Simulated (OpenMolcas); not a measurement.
# Multiconfigurational calculation for Cu³⁺

System: Cu³⁺, among 8 point charges of −1.04 e at 1.94 Å, cube (Oh), whose field is part of the energies.
Method: state-averaged CASSCF, active space 8 electrons in the shell 3d, basis ANO-RCC-VDZP, DKH2 scalar Hamiltonian, spin-orbit coupling by RASSI with atomic mean-field integrals (OpenMolcas).

Input:
```
&GATEWAY
Coord
1

Cu 0.0 0.0 0.0
Basis=ANO-RCC-VDZP
Group=XYZ
NoMove
AngMom=0.0 0.0 0.0
AMFI
XField
4 Angstrom 0
1.120060 1.120060 1.120060 -1.040000
1.120060 1.120060 -1.120060 -1.040000
1.120060 -1.120060 1.120060 -1.040000
1.120060 -1.120060 -1.120060 -1.040000
&SEWARD
&RASSCF
FileOrb=start.orb
Symmetry=1
Spin=3
nActEl=8 0 0
Inactive=3 6
Ras2=5 0
CIRoot=10 10 1
SDav=10
CIMx=300
Iter=120 100
PrWF=0.3
OrbListing=Nothing
MaxOrb=0
>>> COPY $Project.JobIph JOB001
&RASSCF
FileOrb=start.orb
Symmetry=1
Spin=1
nActEl=8 0 0
Inactive=3 6
Ras2=5 0
CIRoot=15 15 1
SDav=15
CIMx=300
Iter=120 100
PrWF=0.3
OrbListing=Nothing
MaxOrb=0
>>> COPY $Project.JobIph JOB002
&RASSI
NrOfJobIphs=2 10 15
1 2 3 4 5 6 7 8 9 10
1 2 3 4 5 6 7 8 9 10 11 12 13 14 15
IphNames
JOB001
JOB002
EJob
SpinOrbit
DIPRint=1.0
SOCoupling=1000.0
Subsets=2
Property=9
'ANGMOM' 1 'ANGMOM' 2 'ANGMOM' 3 'MLTPL  1' 1 'MLTPL  1' 2 'MLTPL  1' 3
'AMFI' 1 'AMFI' 2 'AMFI' 3
SOProperty=3
'ANGMOM' 1 'ANGMOM' 2 'ANGMOM' 3
```

The file start.orb holds starting orbitals from an earlier step. A driver script formed the levels outside the program, from RASSI's spin-orbit matrix and the active-space energies, averaged over the components of each term or state.

Hardware: 1 CPU thread, shared host.

Output (extracts):
```
--- SEWARD ---
Basis set label: CU.ANO-RCC...5S4P2D1F.

      Electronic valence basis set:
      ------------------
      Associated Effective Charge  29.000000 au
      Associated Actual Charge     29.000000 au
      Nuclear Model: Point charge

      Shell  nPrim  nBasis  Cartesian Spherical Contaminant
         s      21       5        X
         p      15       4        X
         d      10       2                 X
         f       6       1                 X
                  Relativistic Douglas-Kroll-Hess integrals:
                    - DKH order of Hamiltonian: 2
                    - DKH order of Properties : 0
                  Atomic mean-field integrals
--- RASSCF ---
Wave function specifications:
      -----------------------------

      Number of closed shell electrons          18
      Number of electrons in active shells       8
      Max number of holes in RAS1 space          0
      Max nr of electrons in RAS3 space          0
      Number of inactive orbitals                9
      Number of active orbitals                  5
      Number of secondary orbitals              20
      Spin quantum number                      1.0
      State symmetry                             1
Orbital specifications:
      -----------------------

      Symmetry species                           1   2
                                                ag  au
      Frozen orbitals                            0   0
      Inactive orbitals                          3   6
      Active orbitals                            5   0
      RAS1 orbitals                              0   0
      RAS2 orbitals                              5   0
      RAS3 orbitals                              0   0
      Secondary orbitals                         7  13
      Deleted orbitals                           0   0
      Number of basis functions                 15  19
      Number of CSFs                            10
      Number of root(s) required                10
      Iter CI   SX   CI       RASSCF       Energy    max ROT     max BLB   max BLB  Level Ln srch  Step   QN
          iter iter root      energy       change     param      element    value   shift minimum  type update
 Nr of preliminary CI iterations:   1
      Total energies have been shifted. Add                -1000.00 au
        1   1    5    0  -657.27996340    0.00E+00  -1.47E-01*   7  14 1  7.50E-01*  0.00   0.00    SX    NO
        2   1    6    0  -657.58330895   -3.03E-01* -8.15E-02    4  10 2  4.85E-01*  0.00   0.00    SX    NO
        3   1    5    0  -657.62881184   -4.55E-02*  6.57E-02    6  12 2 -2.87E-01*  0.00   0.00    SX    NO
        4   1    5    0  -657.65581067   -2.70E-02*  5.17E-02    4  10 2  2.33E-01*  0.00   0.00    SX    NO
        5   1    5    0  -657.66710672   -1.13E-02* -2.10E-02    4  10 2 -1.85E-01*  0.00   0.55    LS   YES
        6   1    5    0  -657.69155009   -2.44E-02*  2.62E-03    5  12 1  1.72E-02*  0.00   1.11    QN   YES
        7   1    4    0  -657.69178727   -2.37E-04*  7.48E-05    4  10 2  1.16E-03*  0.00   0.97    QN   YES
        8   1    3    0  -657.69178773   -4.60E-07* -7.50E-06    5  11 2  9.26E-05   0.00   1.05    QN   YES
        9   1    3    0  -657.69178773   -3.82E-09  -1.42E-06    4  11 1  6.12E-06   0.00   1.09    QN   YES
      Convergence after  9 iterations
       10   1    3    0  -657.69178773   -3.75E-11  -1.42E-06    7  14 1  3.75E-07   0.00   1.09    QN   YES
      Natural orbitals and occupation numbers for root  1
      sym 1:   1.113033   1.886967   1.886967   1.113033   2.000000
      Natural orbitals and occupation numbers for root  2
      sym 1:   1.953267   1.046733   1.046733   1.953267   2.000000
      Natural orbitals and occupation numbers for root  3
      sym 1:   2.000000   1.055337   1.944663   1.055337   1.944663
::    RASSCF root number  1 Total energy:  -1657.72606679
::    RASSCF root number  2 Total energy:  -1657.72606679
::    RASSCF root number  3 Total energy:  -1657.72606679
::    RASSCF root number  4 Total energy:  -1657.72049546
::    RASSCF root number  5 Total energy:  -1657.72049546
::    RASSCF root number  6 Total energy:  -1657.72049546
::    RASSCF root number  7 Total energy:  -1657.71357503
::    RASSCF root number  8 Total energy:  -1657.62153850
::    RASSCF root number  9 Total energy:  -1657.62153850
::    RASSCF root number 10 Total energy:  -1657.62153850
--- RASSCF ---
Wave function specifications:
      -----------------------------

      Number of closed shell electrons          18
      Number of electrons in active shells       8
      Max number of holes in RAS1 space          0
      Max nr of electrons in RAS3 space          0
      Number of inactive orbitals                9
      Number of active orbitals                  5
      Number of secondary orbitals              20
      Spin quantum number                      0.0
      State symmetry                             1
Orbital specifications:
      -----------------------

      Symmetry species                           1   2
                                                ag  au
      Frozen orbitals                            0   0
      Inactive orbitals                          3   6
      Active orbitals                            5   0
      RAS1 orbitals                              0   0
      RAS2 orbitals                              5   0
      RAS3 orbitals                              0   0
      Secondary orbitals                         7  13
      Deleted orbitals                           0   0
      Number of basis functions                 15  19
      Number of CSFs                            15
      Number of root(s) required                15
      Iter CI   SX   CI       RASSCF       Energy    max ROT     max BLB   max BLB  Level Ln srch  Step   QN
          iter iter root      energy       change     param      element    value   shift minimum  type update
 Nr of preliminary CI iterations:   1
      Total energies have been shifted. Add                -1000.00 au
        1   1    3    0  -657.59509207    0.00E+00  -3.30E-03    7  14 1 -1.28E-02*  0.00   0.00    SX    NO
        2   1    5    0  -657.59516985   -7.78E-05* -2.11E-03    6  10 2 -1.10E-02*  0.00   0.00    SX    NO
        3   1    5    0  -657.59518914   -1.93E-05*  1.89E-03    6  10 2  7.77E-03*  0.00   0.00    SX    NO
        4   1    4    0  -657.59520202   -1.29E-05* -1.59E-03    6  10 2 -6.81E-03*  0.00   0.00    SX    NO
        5   1    4    0  -657.59521133   -9.32E-06* -7.24E-04    6  10 2  5.73E-03*  0.00   0.54    LS   YES
        6   1    3    0  -657.59523487   -2.35E-05* -3.58E-06    7  14 1 -2.18E-05   0.00   1.00    QN   YES
        7   1    2    0  -657.59523487   -4.08E-10  -2.16E-07    6  10 2 -2.39E-06   0.00   1.05    QN   YES
      Convergence after  7 iterations
        8   1    2    0  -657.59523487   -2.50E-12  -2.16E-07    6  10 2 -2.53E-07   0.00   1.05    QN   YES
      Natural orbitals and occupation numbers for root  1
      sym 1:   1.434633   1.999842   1.422479   1.585003   1.558042
      Natural orbitals and occupation numbers for root  2
      sym 1:   1.414382   1.999186   1.602823   1.441613   1.541997
      Natural orbitals and occupation numbers for root  3
      sym 1:   1.520944   1.478477   1.474493   1.526087   1.999999
::    RASSCF root number  1 Total energy:  -1657.64065730
::    RASSCF root number  2 Total energy:  -1657.64065730
::    RASSCF root number  3 Total energy:  -1657.64065730
::    RASSCF root number  4 Total energy:  -1657.63764696
::    RASSCF root number  5 Total energy:  -1657.63764696
::    RASSCF root number  6 Total energy:  -1657.59439284
::    RASSCF root number  7 Total energy:  -1657.59439284
::    RASSCF root number  8 Total energy:  -1657.59439284
::    RASSCF root number  9 Total energy:  -1657.59116320
::    RASSCF root number 10 Total energy:  -1657.59116320
::    RASSCF root number 11 Total energy:  -1657.59114584
::    RASSCF root number 12 Total energy:  -1657.59114584
::    RASSCF root number 13 Total energy:  -1657.59114584
::    RASSCF root number 14 Total energy:  -1657.59005430
::    RASSCF root number 15 Total energy:  -1657.40226041
--- RASSI ---
SPIN-FREE ENERGIES:
  (Shifted by EMIN (a.u.) =      -1657.7260667948)

 SF State       Relative EMIN(au)   Rel lowest level(eV)    D:o, cm**(-1)      L_eff

     1             0.0000000000        0.0000000000              0.0000         3.0
     2             0.0000000000        0.0000000000              0.0000         3.0
     3             0.0000000000        0.0000000000              0.0000         3.0
     4             0.0055713353        0.1516037560           1222.7668         3.0
     5             0.0055713353        0.1516037560           1222.7668         3.0
     6             0.0055713353        0.1516037560           1222.7668         3.0
     7             0.0124917630        0.3399181866           2741.6251         3.0
    11             0.0854094922        2.3241106804          18745.2168         2.0
    12             0.0854094922        2.3241106804          18745.2168         2.0
    13             0.0854094922        2.3241106804          18745.2168         2.0
    14             0.0884198315        2.4060261877          19405.9099         2.0
    15             0.0884198315        2.4060261877          19405.9099         2.0
    10             0.1045282961        2.8443598377          22941.3092         1.0
     8             0.1045282961        2.8443598377          22941.3092         1.0
     9             0.1045282961        2.8443598377          22941.3092         1.0
    16             0.1316739512        3.5830307450          28899.0919         4.0
    17             0.1316739512        3.5830307450          28899.0919         4.0
    18             0.1316739512        3.5830307450          28899.0919         4.0
    19             0.1349035988        3.6709139318          29607.9176         4.0
    20             0.1349035988        3.6709139318          29607.9176         4.0
    21             0.1349209515        3.6713861244          29611.7261         4.0
    22             0.1349209515        3.6713861244          29611.7261         4.0
    23             0.1349209515        3.6713861244          29611.7261         4.0
    24             0.1360124979        3.7010886159          29851.2928         4.0
    25             0.3238063849        8.8112206098          71067.2870         0.0
     Dipole printing threshold changed to   1.00000000E+00
Eigenvalues of complex Hamiltonian:
   -----------------------------------
  (Shifted by EMIN (a.u.) =      -1657.7260667948)

 SO State       Relative EMIN(au)   Rel lowest level(eV)    D:o, cm**(-1)     J-value

     1            -0.0066191864        0.0000000000              0.0000         3.2
     2            -0.0051973084        0.0386912729            312.0662         3.7
     3            -0.0051973084        0.0386912729            312.0662         3.7
     4            -0.0051973084        0.0386912729            312.0662         1.7
     5            -0.0035531932        0.0834299250            672.9077         3.5
     6            -0.0035531932        0.0834299250            672.9077         2.8
     7            -0.0007594075        0.1594527062           1286.0728         2.9
     8            -0.0007594075        0.1594527062           1286.0728         2.9
     9            -0.0007594075        0.1594527062           1286.0728         3.2
    10             0.0061348647        0.3470554110           2799.1907         2.4
    11             0.0061348647        0.3470554110           2799.1907         2.4
    12             0.0061348647        0.3470554110           2799.1907         2.4
    13             0.0063044023        0.3516687642           2836.3999         2.2
    14             0.0063044023        0.3516687642           2836.3999         2.9
    15             0.0063044023        0.3516687642           2836.3999         2.2
    16             0.0077447490        0.3908625935           3152.5194         2.4
    17             0.0106005651        0.4685733084           3779.2986         1.2
    18             0.0106005651        0.4685733084           3779.2986         2.0
    19             0.0162333191        0.6218483549           5015.5452         2.0
    20             0.0162333191        0.6218483549           5015.5452         1.5
    21             0.0162333191        0.6218483549           5015.5452         2.0
    22             0.0840099798        2.4661452463          19890.8028         1.0
    23             0.0840099798        2.4661452463          19890.8028         1.8
    24             0.0840099798        2.4661452463          19890.8028         1.8
    25             0.0864558743        2.5327014269          20427.6146         1.1
    26             0.0864558743        2.5327014269          20427.6146         2.0
    27             0.1044072518        3.0211832946          24367.4866         1.8
    28             0.1044072518        3.0211832946          24367.4866         1.0
    29             0.1044072518        3.0211832946          24367.4866         1.8
    30             0.1048558054        3.0333890599          24465.9327         2.0
    31             0.1048558054        3.0333890599          24465.9327         1.0
    32             0.1066849268        3.0831619882          24867.3785         0.6
    33             0.1066849268        3.0831619882          24867.3785         1.0
    34             0.1066849268        3.0831619882          24867.3785         0.6
    35             0.1083236053        3.1277527017          25227.0268         0.0
    36             0.1318222435        3.7671832218          30384.3818         3.5
    37             0.1318222435        3.7671832218          30384.3818         3.0
    38             0.1318222435        3.7671832218          30384.3818         3.0
    39             0.1350551484        3.8551550470          31093.9224         3.8
    40             0.1350551484        3.8551550470          31093.9224         3.8
    41             0.1350551484        3.8551550470          31093.9224         1.6
Weights of the five most important spin-orbit-free states for each spin-orbit state.

 SO State  Total energy (au)           Spin-free states, spin, and weights
 -------------------------------------------------------------------------------------------------------
    1        -0.006619       1 1.0  0.3330    3 1.0  0.3330    2 1.0  0.3330   24 0.0  0.0009   10 1.0  0.0000
    2        -0.005197       3 1.0  0.4043    2 1.0  0.3702    6 1.0  0.0806    1 1.0  0.0620    4 1.0  0.0560
    3        -0.005197       1 1.0  0.3610    3 1.0  0.3440    2 1.0  0.1316    6 1.0  0.0761    5 1.0  0.0554
    4        -0.005197       1 1.0  0.4136    2 1.0  0.3347    3 1.0  0.0883    5 1.0  0.0812    4 1.0  0.0756
    5        -0.003553       6 1.0  0.2695    1 1.0  0.2566    2 1.0  0.2024    4 1.0  0.0987    3 1.0  0.0878
    6        -0.003553       3 1.0  0.2767    5 1.0  0.2176    4 1.0  0.2026    2 1.0  0.1622    1 1.0  0.1079
    7        -0.000759       3 1.0  0.2076    6 1.0  0.2060    2 1.0  0.1541    1 1.0  0.1197    4 1.0  0.1119
    8        -0.000759       3 1.0  0.2362    6 1.0  0.2068    1 1.0  0.1322    2 1.0  0.1131    4 1.0  0.1104
    9        -0.000759       1 1.0  0.2296    2 1.0  0.2143    5 1.0  0.2115    4 1.0  0.2013    7 1.0  0.0942
   10         0.006135       7 1.0  0.2342    1 1.0  0.2130    3 1.0  0.1877    6 1.0  0.1310    5 1.0  0.1263
   11         0.006135       3 1.0  0.2579    7 1.0  0.2342    2 1.0  0.1954    6 1.0  0.1347    4 1.0  0.1261
   12         0.006135       1 1.0  0.2403    7 1.0  0.2342    2 1.0  0.2053    5 1.0  0.1345    4 1.0  0.1311
```

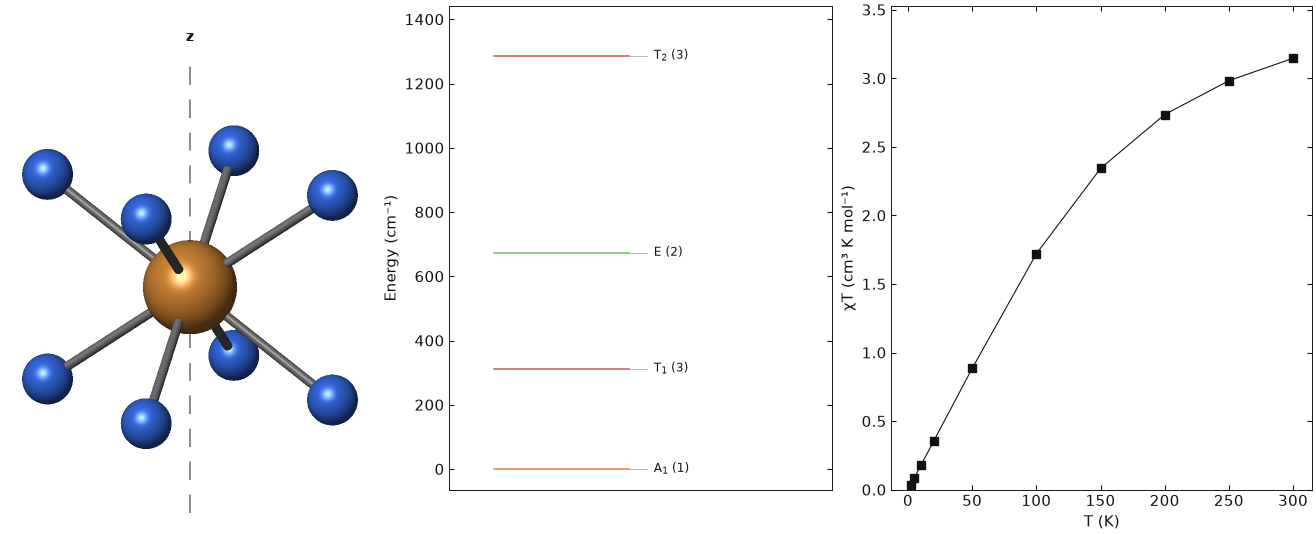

Cu³⁺ (3d⁸) among 8 point charges of −1.04 e at 1.94 Å, arranged as: cube (Oh), with its levels and susceptibility. Labels give the representation in O, Td, D4 or D3 as the site allows (double group for half-integer spin) where it could be assigned and, in brackets, the degeneracy; spin-free states, where drawn, share the zero of the spin-orbit levels. Powder susceptibility by Van Vleck's formula. The ground level is A₁, non-degenerate, 100 % from states of spin multiplicity 3. The next level lies at 312 cm⁻¹ (T₁). χT is 0.0354 cm³ K mol⁻¹ at 2 K and 3.15 at 300 K, an effective moment of 5.02 μB.

Summary:

| quantity | value |
| --- | --- |
| outcome | converged |
| energy of the lowest spin-free term | −1657.72607 hartree |
| energy of the lowest spin-orbit level | −1657.73269 hartree |
| largest spread among components of a term | 0.0 cm⁻¹ |
| wall time | 5.2 s |

Notes:

Without dynamic correlation the splittings between terms come out too large, often by 20 to 50 %. Limits: point charges lack covalency, field too small at true ligand charges.
